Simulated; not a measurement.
# FeAgO2: parallel and opposed starts, part 2 of 2

Does FeAgO2 prefer parallel or opposed moments?

Plane-wave spin-polarised DFT; first run at PBEsol with U = 4.5 eV on Fe d; each input names its own settings.

So far, largest site moment (μB): step 2 (order 1, typed as ferro ++) 3.93.

The database entry behind the starting cell has ideal inner coordinates that were not refined, so it need not match the best structure at ambient conditions.

In doubt: couplings from runs with rigid moments are approximate, which bears on exchange couplings and what follows from them.

## 3. Run 2 (antiferro q=(0,1/2,0) +−+−)

Level of this step: PBEsol with U = 4.5 eV on Fe d; plane-wave spin-polarised DFT, collinear, default PAW files, self-consistent single point.

Wavevectors q are in fractions of the reciprocal vectors of the first cell as typed.

Opposed moments come next; the k mesh has the same density, so that energies compare.

To compare like with like, the orbital state of the lowest run so far is carried over.

The cell is doubled to 16 atoms to hold this order.

Input file input.yaml:

```yaml
crystal:
  lattice:
    - [3.039, 0.0, 0.0]
    - [-3.039, 5.2637024042, 0.0]
    - [0.0, 0.0, 12.395]
  atoms:
    - { symbol: Fe, position: [0.0, 0.0, 0.0], spin: 4.0 }
    - { symbol: Fe, position: [0.0, 0.5, 0.0], spin: -4.0 }
    - { symbol: Fe, position: [0.0, 0.0, 0.5], spin: 4.0 }
    - { symbol: Fe, position: [0.0, 0.5, 0.5], spin: -4.0 }
    - { symbol: Ag, position: [0.3333333333, 0.3333333334, 0.25] }
    - { symbol: Ag, position: [0.3333333333, 0.8333333333, 0.25] }
    - { symbol: Ag, position: [0.6666666667, 0.1666666666, 0.75] }
    - { symbol: Ag, position: [0.6666666667, 0.6666666666, 0.75] }
    - { symbol: O, position: [0.3333333333, 0.3333333334, 0.0833] }
    - { symbol: O, position: [0.3333333333, 0.8333333333, 0.0833] }
    - { symbol: O, position: [0.6666666667, 0.1666666666, 0.5833] }
    - { symbol: O, position: [0.6666666667, 0.6666666666, 0.5833] }
    - { symbol: O, position: [0.3333333333, 0.3333333334, 0.4167] }
    - { symbol: O, position: [0.3333333333, 0.8333333333, 0.4167] }
    - { symbol: O, position: [0.6666666667, 0.1666666666, 0.9167] }
    - { symbol: O, position: [0.6666666667, 0.6666666666, 0.9167] }
magnetization:
  spin_polarized: true
kpoints:
  mp_grid: { grid: [10, 5, 4] }
hamiltonian:
  xc: pbesol
  hubbard:
    occupation_matrices:
      a0_more:
        matrix:
          - [0.9979, 0.0, 0.0, 0.0, 0.0]
          - [0.0, 0.9962, 0.0, 0.0, -0.0016]
          - [0.0, 0.0, 0.9962, -0.0016, 0.0]
          - [0.0, 0.0, -0.0016, 0.9965, 0.0]
          - [0.0, -0.0016, 0.0, 0.0, 0.9965]
      a0_less:
        matrix:
          - [0.0655, 0.0, 0.0, 0.0, 0.0]
          - [0.0, 0.2331, 0.0, 0.0, 0.1201]
          - [0.0, 0.0, 0.2331, 0.1201, 0.0]
          - [0.0, 0.0, 0.1201, 0.1846, 0.0]
          - [0.0, 0.1201, 0.0, 0.0, 0.1846]
      a1_more:
        matrix:
          - [0.9979, 0.0, 0.0, 0.0, 0.0]
          - [0.0, 0.9962, 0.0, 0.0, 0.0016]
          - [0.0, 0.0, 0.9962, 0.0016, 0.0]
          - [0.0, 0.0, 0.0016, 0.9965, 0.0]
          - [0.0, 0.0016, 0.0, 0.0, 0.9965]
      a1_less:
        matrix:
          - [0.0655, 0.0, 0.0, 0.0, 0.0]
          - [0.0, 0.2331, 0.0, 0.0, -0.1201]
          - [0.0, 0.0, 0.2331, -0.1201, 0.0]
          - [0.0, 0.0, -0.1201, 0.1846, 0.0]
          - [0.0, -0.1201, 0.0, 0.0, 0.1846]
    sites:
      - { site: 0, l: d, u_eff: 4.5, starting_ns: [{ spin: up, occupation_matrix: a0_more }, { spin: down, occupation_matrix: a0_less }] }
      - { site: 1, l: d, u_eff: 4.5, starting_ns: [{ spin: up, occupation_matrix: a0_less }, { spin: down, occupation_matrix: a0_more }] }
      - { site: 2, l: d, u_eff: 4.5, starting_ns: [{ spin: up, occupation_matrix: a1_more }, { spin: down, occupation_matrix: a1_less }] }
      - { site: 3, l: d, u_eff: 4.5, starting_ns: [{ spin: up, occupation_matrix: a1_less }, { spin: down, occupation_matrix: a1_more }] }
    projectors: ortho-atomic
scf:
  occupations: { method: fermi_dirac, width: 0.1 }
  lower_state_search: "off"
checkpoint:
  write: ground.run
  compress: false
  write_wavefunctions: false
  write_every: 100000
```

Started as:

```console
dft run input.yaml --threads 4 --pin off --max-ram 8192MiB --backend cpu --events-out ev --progress --plain --runs-dir out
```

Numbers of over 12 decimals in the logs are rounded to 6 here.

Log:

```text
[...]
Crystal: 16 atoms, lattice volume = 198.275 Å³
Basis set: ecut = 420 eV, 3835 PW (Γ)
Bands: 123, of which v1, the nominal top of the filled ones, is band 94 counted from 1 (93 counted from 0)
Symmetry: 8 space group operations
[...]
k-points: 54 of 200
[...]
Starting moments: Σ|m| = 16 μB on 4 of 16 sites
Starting magnetic order: antiferromagnet; a translation exchanges its spin sublattices: spin-degenerate at every k-point
[...]
the translation (0, 0.5, 0) carries every atom to within crystal.symmetry.tolerance of an atom of its element with the starting moment reversed, but both spin channels are solved: the dense FFT box has an odd point count along it
SCF iter   1: F=—  HF=-52356.483095 eV  |F-HF|=—  |Δ(HF+E_count)|=         —  Δρ=4.80e-2 (↑4.80e-2 ↓4.80e-2)  dr2=1.12e1  dr2_m=1.95e0  M=-0.000 μB ∫|m|=17.390 μB  β_m=1.00  ethr=3.10e-3  ⟨swp⟩=5.2  Hψ=44442  notcnv=0  defer=140
[...]
SCF iter  14: F=-52356.251504 eV  HF=-52356.251504 eV  |F-HF|=5.65e-8  |Δ(HF+E_count)|=   5.63e-8  Δρ=4.09e-6 (↑4.06e-6 ↓4.09e-6)  dr2=8.38e-8  dr2_m=2.86e-9  M=0.000 μB ∫|m|=17.985 μB  ethr=5.32e-11  ⟨swp⟩=2.0  Hψ=35976  notcnv=0
SCF 1 converged in 14 iterations: F = -52356.251504 eV  dr2 = 8.38e-8
[...]
SCF converged after 14 iterations
Magnetization: 0.0000 μB (94.0000 up, 94.0000 down)
Absolute magnetization: 18.0093 μB (∫|ρ↑−ρ↓|, with the PAW one-centre terms)
[...]
Per-site moments (μB) at R_I (Å): [(3.910269, 0.839777), (-3.910268, 0.839777), (3.910269, 0.839777), (-3.910268, 0.839777), (-0.00237311, 0.852327), (0.00237308, 0.852327), (0.00237308, 0.852327), (-0.00237311, 0.852327), (-0.087334, 0.839777), (0.087334, 0.839777), (0.087334, 0.839777), (-0.087334, 0.839777), (-0.087334, 0.839777), (0.087334, 0.839777), (0.087334, 0.839777), (-0.087334, 0.839777)]
Free energy (F): -52356.251504 eV
[...]
Internal energy: -52356.250044 eV  (E = F + TS)
E sigma→0 (E₀):  -52356.250774 eV
Entropy (-TS):   -0.001459 eV (-0.091 meV/atom)
Fermi energy:    12.172060 eV
[...]
--- Specified on-site occupations, and those of the state reported ---
  electrons in the specified blocks: 23.5368 specified, 23.5773 found
  site 3 (l=d) ↑: largest change of an orbital's occupation 0.0160; electrons 0.9009 specified, 0.9155 found; spectral distance 0.0184
[...]
site 0 (l=d) ↓: largest change of an orbital's occupation 0.0160; electrons 0.9009 specified, 0.9155 found; spectral distance 0.0184
[...]
Occupation matrices written to <dir>
```

The job ended after 52 s (4 threads of Arm Neoverse V1, shared host; peak memory 2.3 GiB).

Site moment by atom:

```tsv
atom	site moment (μB)
Fe1	3.91
Fe2	-3.91
Fe3	3.91
Fe4	-3.91
Ag5	0.00
Ag6	0.00
Ag7	0.00
Ag8	0.00
O9	-0.09
O10	0.09
O11	0.09
O12	-0.09
O13	-0.09
O14	0.09
O15	0.09
O16	-0.09
```

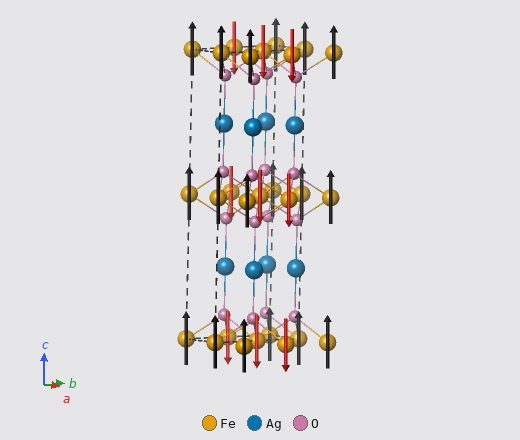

Site moment as arrows, the longest 3.91 μB. Up and down stand for the sign. Arrows give size and sign along the axis of quantisation, drawn up and down the page. The two directions have two colours. Bonds to atoms that aren't drawn are left out. 2×1×1 cells are drawn. Some periodic images of atoms are drawn too.

The run ends antiferromagnetic, with moments up to 3.91 μB, 6.08 meV an atom below the first run in free energy.

## 4. Order 3, typed as antiferro +−

A self-consistent run from these starting moments shows which magnetic state they lead to.

To compare like with like, the orbital state of the lowest run so far is carried over.

Input file input.yaml:

```yaml
crystal:
  lattice:
    - [3.039, 0.0, 0.0]
    - [-1.5195, 2.6318512021, 0.0]
    - [0.0, 0.0, 12.395]
  atoms:
    - { symbol: Fe, position: [0.0, 0.0, 0.0], spin: 4.0 }
    - { symbol: Fe, position: [0.0, 0.0, 0.5], spin: -4.0 }
    - { symbol: Ag, position: [0.3333333333, 0.6666666667, 0.25] }
    - { symbol: Ag, position: [0.6666666667, 0.3333333333, 0.75] }
    - { symbol: O, position: [0.3333333333, 0.6666666667, 0.0833] }
    - { symbol: O, position: [0.6666666667, 0.3333333333, 0.5833] }
    - { symbol: O, position: [0.3333333333, 0.6666666667, 0.4167] }
    - { symbol: O, position: [0.6666666667, 0.3333333333, 0.9167] }
magnetization:
  spin_polarized: true
kpoints:
  mp_grid: { grid: [10, 10, 4] }
hamiltonian:
  xc: pbesol
  hubbard:
    occupation_matrices:
      a0_more:
        matrix:
          - [0.9975, 0.0, 0.0004, 0.0001, 0.0]
          - [0.0, 0.9939, 0.0, 0.0, -0.0023]
          - [0.0004, 0.0, 0.995, -0.0023, 0.0]
          - [0.0001, 0.0, -0.0023, 0.9961, 0.0]
          - [0.0, -0.0023, 0.0, 0.0, 0.9962]
      a0_less:
        matrix:
          - [0.0727, 0.0, -0.0039, 0.0033, 0.0]
          - [0.0, 0.2463, 0.0, 0.0, 0.1143]
          - [-0.0039, 0.0, 0.227, 0.1146, 0.0]
          - [0.0033, 0.0, 0.1146, 0.1809, 0.0]
          - [0.0, 0.1143, 0.0, 0.0, 0.1886]
      a1_more:
        matrix:
          - [0.9975, 0.0, -0.0004, 0.0001, 0.0]
          - [0.0, 0.9939, 0.0, 0.0, 0.0023]
          - [-0.0004, 0.0, 0.995, 0.0023, 0.0]
          - [0.0001, 0.0, 0.0023, 0.9961, 0.0]
          - [0.0, 0.0023, 0.0, 0.0, 0.9962]
      a1_less:
        matrix:
          - [0.0727, 0.0, 0.0039, 0.0033, 0.0]
          - [0.0, 0.2463, 0.0, 0.0, -0.1143]
          - [0.0039, 0.0, 0.227, -0.1146, 0.0]
          - [0.0033, 0.0, -0.1146, 0.1809, 0.0]
          - [0.0, -0.1143, 0.0, 0.0, 0.1886]
    sites:
      - { site: 0, l: d, u_eff: 4.5, starting_ns: [{ spin: up, occupation_matrix: a0_more }, { spin: down, occupation_matrix: a0_less }] }
      - { site: 1, l: d, u_eff: 4.5, starting_ns: [{ spin: up, occupation_matrix: a1_less }, { spin: down, occupation_matrix: a1_more }] }
    projectors: ortho-atomic
scf:
  occupations: { method: fermi_dirac, width: 0.1 }
  lower_state_search: "off"
checkpoint:
  write: ground.run
  compress: false
  write_wavefunctions: false
  write_every: 100000
```

Log:

```text
Warning: crystal.symmetry: narrowed to the stabiliser of the occupation matrices — unitary ops 12 → 4, anti-unitary 12 → 4; lowered by the specified shells (site 0, l: d), (site 1, l: d); largest admitted image defect 1.3e-15, smallest excluded 1.4e-2 — at a splitting's scale: the group the occupation matrices' own texture admits
[...]
Crystal: 8 atoms, lattice volume = 99.138 Å³
[...]
Free energy (F): -26178.096010 eV
[...]
Internal energy: -26178.095214 eV  (E = F + TS)
E sigma→0 (E₀):  -26178.095612 eV
Entropy (-TS):   -0.000796 eV (-0.100 meV/atom)
Fermi energy:    12.116996 eV
[...]
--- Specified on-site occupations, and those of the state reported ---
  electrons in the specified blocks: 11.7884 specified, 11.7743 found
[...]
Occupation matrices written to <dir>
[key lines of the parts left out:]
SCF converged after 14 iterations
Magnetization: -0.0000 μB (47.0000 up, 47.0000 down)
```

Elapsed: 27 s, on 4 threads; peak memory 1.3 GiB; 1.8 min of CPU time.

Site moment by atom:

```tsv
atom	site moment (μB)
Fe1	3.93
Fe2	-3.93
Ag3	0.00
Ag4	0.00
O5	0.28
O6	-0.28
O7	-0.28
O8	0.28
```

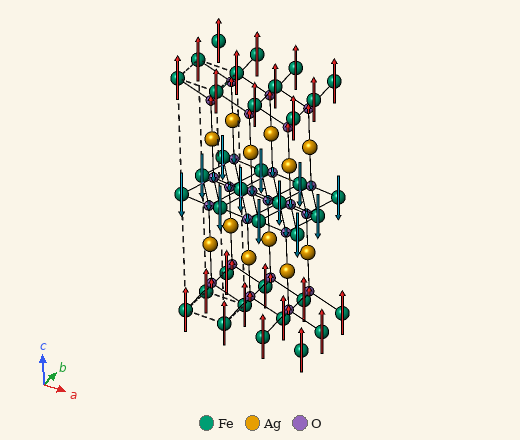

Site moment as arrows, the longest 3.93 μB. Up and down stand for the sign. Arrows give size and sign along the axis of quantisation, drawn up and down the page. Each arrow also spans its atom, so small moments look longer than they are. The two directions have two colours. Bonds to atoms that aren't drawn are left out. 3×2×1 cells are drawn. Some periodic images of atoms are drawn too.

The run ends antiferromagnetic, with moments up to 3.93 μB, 2.36 meV an atom below the first run in free energy.

## 5. Order 4, typed as antiferro q=(0,0,1/2) +−+−

To compare like with like, the orbital state of the lowest run so far is carried over.

This order needs a doubled cell of 16 atoms.

input.yaml: that of step 4 with these lines changed.

```diff
@@ -4,3 +4,3 @@
     - [-1.5195, 2.6318512021, 0.0]
-    - [0.0, 0.0, 12.395]
+    - [0.0, 0.0, 24.79]
   atoms:
@@ -8,8 +8,16 @@
     - { symbol: Fe, position: [0.0, 0.0, 0.5], spin: -4.0 }
-    - { symbol: Ag, position: [0.3333333333, 0.6666666667, 0.25] }
-    - { symbol: Ag, position: [0.6666666667, 0.3333333333, 0.75] }
-    - { symbol: O, position: [0.3333333333, 0.6666666667, 0.0833] }
-    - { symbol: O, position: [0.6666666667, 0.3333333333, 0.5833] }
-    - { symbol: O, position: [0.3333333333, 0.6666666667, 0.4167] }
-    - { symbol: O, position: [0.6666666667, 0.3333333333, 0.9167] }
+    - { symbol: Fe, position: [0.0, 0.0, 0.25], spin: 4.0 }
+    - { symbol: Fe, position: [0.0, 0.0, 0.75], spin: -4.0 }
+    - { symbol: Ag, position: [0.3333333333, 0.6666666667, 0.125] }
+    - { symbol: Ag, position: [0.3333333333, 0.6666666667, 0.625] }
+    - { symbol: Ag, position: [0.6666666667, 0.3333333333, 0.375] }
+    - { symbol: Ag, position: [0.6666666667, 0.3333333333, 0.875] }
+    - { symbol: O, position: [0.3333333333, 0.6666666667, 0.04165] }
+    - { symbol: O, position: [0.3333333333, 0.6666666667, 0.54165] }
+    - { symbol: O, position: [0.6666666667, 0.3333333333, 0.29165] }
+    - { symbol: O, position: [0.6666666667, 0.3333333333, 0.79165] }
+    - { symbol: O, position: [0.3333333333, 0.6666666667, 0.20835] }
+    - { symbol: O, position: [0.3333333333, 0.6666666667, 0.70835] }
+    - { symbol: O, position: [0.6666666667, 0.3333333333, 0.45835] }
+    - { symbol: O, position: [0.6666666667, 0.3333333333, 0.95835] }
 magnetization:
@@ -17,3 +25,3 @@
 kpoints:
-  mp_grid: { grid: [10, 10, 4] }
+  mp_grid: { grid: [10, 10, 2] }
 hamiltonian:
@@ -52,3 +60,5 @@
       - { site: 0, l: d, u_eff: 4.5, starting_ns: [{ spin: up, occupation_matrix: a0_more }, { spin: down, occupation_matrix: a0_less }] }
-      - { site: 1, l: d, u_eff: 4.5, starting_ns: [{ spin: up, occupation_matrix: a1_less }, { spin: down, occupation_matrix: a1_more }] }
+      - { site: 1, l: d, u_eff: 4.5, starting_ns: [{ spin: up, occupation_matrix: a0_less }, { spin: down, occupation_matrix: a0_more }] }
+      - { site: 2, l: d, u_eff: 4.5, starting_ns: [{ spin: up, occupation_matrix: a1_more }, { spin: down, occupation_matrix: a1_less }] }
+      - { site: 3, l: d, u_eff: 4.5, starting_ns: [{ spin: up, occupation_matrix: a1_less }, { spin: down, occupation_matrix: a1_more }] }
     projectors: ortho-atomic
```

Log:

```text
[...]
Crystal: 16 atoms, lattice volume = 198.275 Å³
Basis set: ecut = 420 eV, 3851 PW (Γ)
Bands: 123, of which v1, the nominal top of the filled ones, is band 94 counted from 1 (93 counted from 0)
Symmetry: 4 space group operations
k-points: 62 of 200 (time reversal used)
[...]
Starting moments: Σ|m| = 16 μB on 4 of 16 sites
[...]
Free energy (F): -52356.173191 eV
[...]
Internal energy: -52356.170970 eV  (E = F + TS)
E sigma→0 (E₀):  -52356.172080 eV
Entropy (-TS):   -0.002221 eV (-0.139 meV/atom)
Fermi energy:    12.136385 eV
[...]
--- Specified on-site occupations, and those of the state reported ---
  electrons in the specified blocks: 23.5768 specified, 23.5438 found
[...]
Occupation matrices written to <dir>
[key lines of the parts left out:]
SCF converged after 15 iterations
Magnetization: 0.0000 μB (94.0000 up, 94.0000 down)
```

Elapsed: 70 s, on 4 threads; peak memory 2.2 GiB.

The run ends antiferromagnetic, with moments up to 3.93 μB, 1.18 meV an atom below the first run in free energy.

## 6. Run 5 (ferro ++)

The same order again, its shells started from the orbital state of the lowest run.

Input file input.yaml:

```yaml
crystal:
  lattice:
    - [3.039, 0.0, 0.0]
    - [-1.5195, 2.6318512021, 0.0]
    - [0.0, 0.0, 12.395]
  atoms:
    - { symbol: Fe, position: [0.0, 0.0, 0.0], spin: 4.0 }
    - { symbol: Fe, position: [0.0, 0.0, 0.5], spin: 4.0 }
    - { symbol: Ag, position: [0.3333333333, 0.6666666667, 0.25] }
    - { symbol: Ag, position: [0.6666666667, 0.3333333333, 0.75] }
    - { symbol: O, position: [0.3333333333, 0.6666666667, 0.0833] }
    - { symbol: O, position: [0.6666666667, 0.3333333333, 0.5833] }
    - { symbol: O, position: [0.3333333333, 0.6666666667, 0.4167] }
    - { symbol: O, position: [0.6666666667, 0.3333333333, 0.9167] }
magnetization:
  spin_polarized: true
kpoints:
  mp_grid: { grid: [10, 10, 4] }
hamiltonian:
  xc: pbesol
  hubbard:
    occupation_matrices:
      a0_more:
        matrix:
          - [0.9975, 0.0, 0.0004, 0.0001, 0.0]
          - [0.0, 0.9939, 0.0, 0.0, -0.0023]
          - [0.0004, 0.0, 0.995, -0.0023, 0.0]
          - [0.0001, 0.0, -0.0023, 0.9961, 0.0]
          - [0.0, -0.0023, 0.0, 0.0, 0.9962]
      a0_less:
        matrix:
          - [0.0727, 0.0, -0.0039, 0.0033, 0.0]
          - [0.0, 0.2463, 0.0, 0.0, 0.1143]
          - [-0.0039, 0.0, 0.227, 0.1146, 0.0]
          - [0.0033, 0.0, 0.1146, 0.1809, 0.0]
          - [0.0, 0.1143, 0.0, 0.0, 0.1886]
      a1_more:
        matrix:
          - [0.9975, 0.0, -0.0004, 0.0001, 0.0]
          - [0.0, 0.9939, 0.0, 0.0, 0.0023]
          - [-0.0004, 0.0, 0.995, 0.0023, 0.0]
          - [0.0001, 0.0, 0.0023, 0.9961, 0.0]
          - [0.0, 0.0023, 0.0, 0.0, 0.9962]
      a1_less:
        matrix:
          - [0.0727, 0.0, 0.0039, 0.0033, 0.0]
          - [0.0, 0.2463, 0.0, 0.0, -0.1143]
          - [0.0039, 0.0, 0.227, -0.1146, 0.0]
          - [0.0033, 0.0, -0.1146, 0.1809, 0.0]
          - [0.0, -0.1143, 0.0, 0.0, 0.1886]
    sites:
      - { site: 0, l: d, u_eff: 4.5, starting_ns: [{ spin: up, occupation_matrix: a0_more }, { spin: down, occupation_matrix: a0_less }] }
      - { site: 1, l: d, u_eff: 4.5, starting_ns: [{ spin: up, occupation_matrix: a1_more }, { spin: down, occupation_matrix: a1_less }] }
    projectors: ortho-atomic
scf:
  occupations: { method: fermi_dirac, width: 0.1 }
  lower_state_search: "off"
checkpoint:
  write: ground.run
  compress: false
  write_wavefunctions: false
  write_every: 100000
```

Log:

```text
[...]
Crystal: 8 atoms, lattice volume = 99.138 Å³
Basis set: ecut = 420 eV, 1913 PW (Γ)
Bands: 62, of which v1, the nominal top of the filled ones, is band 47 counted from 1 (46 counted from 0)
Symmetry: 8 space group operations
k-points: 93 of 400
[...]
Starting moments: Σ|m| = 8 μB on 2 of 8 sites
[...]
Free energy (F): -26178.077141 eV
[...]
Internal energy: -26178.075641 eV  (E = F + TS)
E sigma→0 (E₀):  -26178.076391 eV
Entropy (-TS):   -0.001500 eV (-0.187 meV/atom)
Fermi energy:    12.145185 eV
[...]
--- Specified on-site occupations, and those of the state reported ---
  electrons in the specified blocks: 11.7884 specified, 11.7695 found
[...]
Occupation matrices written to <dir>
[key lines of the parts left out:]
SCF converged after 15 iterations
Magnetization: 9.9981 μB (51.9991 up, 42.0009 down)
```

The job ended after 26 s (4 threads; peak memory 1.1 GiB).

The run ends ferromagnetic, with moments up to 3.93 μB.

It ends on the same state as the earlier run of this order.

## 7. The states side by side

Lowest of the starts tried; no proof of the ground state. Ranking, by row:

```tsv
typed order	final state	order kept	energy over the lowest (meV an atom)	energy (meV a magnetic atom)	largest moment (μB)	net moment (μB a cell)	atoms
antiferro q=(0,1/2,0) +-+-	antiferromagnetic	yes	0	0	3.91	0	16
antiferro +-	antiferromagnetic	yes	3.718	14.87	3.93	0	8
antiferro q=(0,0,1/2) +-+-	antiferromagnetic	yes	4.895	19.58	3.933	0	16
ferro ++	ferromagnetic	yes	6.076	24.3	3.935	9.998	8
```

## 8. Against a Heisenberg model

Couplings from a run on the lowest state (rigid moments), the nearest shells, then any above a tenth of the largest J:

```tsv
pair	distance (Å)	mean J (meV)	range within the shell (meV)
Fe–Fe	3.04	-8.12	0.13
Fe–Fe	5.26	-0.852	0
Fe–Fe	6.08	-1.48	0.052
Fe–Fe	6.20	-1.15	0
Fe–Fe	6.90	-0.131	0.014
Fe–Fe	8.04	-0.0391	0.032
Fe–Fe	8.13	-0.117	0.010
Fe–Fe	8.68	-0.0976	0.0096
```

With E = −Σ J e·e over ordered pairs, summed pair by pair out to 10.15 Å, the orders cost (meV a magnetic atom):

```tsv
typed order	self-consistent	from the couplings
antiferro q=(0,1/2,0) +-+-	0.0	0.0
antiferro +-	14.9	62.7
antiferro q=(0,0,1/2) +-+-	19.6	69.7
ferro ++	24.3	76.6
```

## 9. Outcome

```json
{"lowest state found": "antiferromagnetic (typed antiferro q=(0,1/2,0) +−+−)", "largest site moment in that state": "3.91 μB", "net moment a cell in that state": "0 μB", "next state": "antiferromagnetic, 14.9 meV a magnetic atom higher"}
```

Of the runs that finished, the antiferromagnetic state from the start «antiferro q=(0,1/2,0) +−+−» lies lowest, with moments up to 3.91 μB, 15 meV a magnetic atom below the next, another antiferromagnetic state. The moments on Fe change by no more than 1 % between the orders, so they keep their size. A coupling run on the lowest state with moments reads a negative rotation (-73 meV a cell at q = (0.30, -0.40, 0.00) of its cell, a point of a coarse mesh), so another order, collinear or not, may lie lower; for orders in the ranking the self-consistent energies outweigh this reading. The couplings rank the orders as the self-consistent runs do, but miss their sizes by more than the largest.

Caveats: Only 4 distinct end states were reached, which is no proof of the ground state: further patterns and wavevectors are not in the ranking. The cell is a database entry; whether it is the phase that this substance takes at low temperature was not checked, so the results belong to this structure alone. The program's own search for lower states was off in the run that this rests on.

[Logs and program files are shortened in this print: banners, set-up blocks, solver, clock and traceback lines can be left out without a mark of their own.]

[Logs are printed without paths, hosts, clocks, repeated set-up lines and the standing remarks that a program may print on its own settings, such as how far it seeks lower states.]

[Hosts, paths, dates, database ids (printed as entryN), source tags and the programs' standing remarks are cut or masked in the printed files.]

[Where a cell is said to come from a database of computed structures, the database is the Materials Project.]
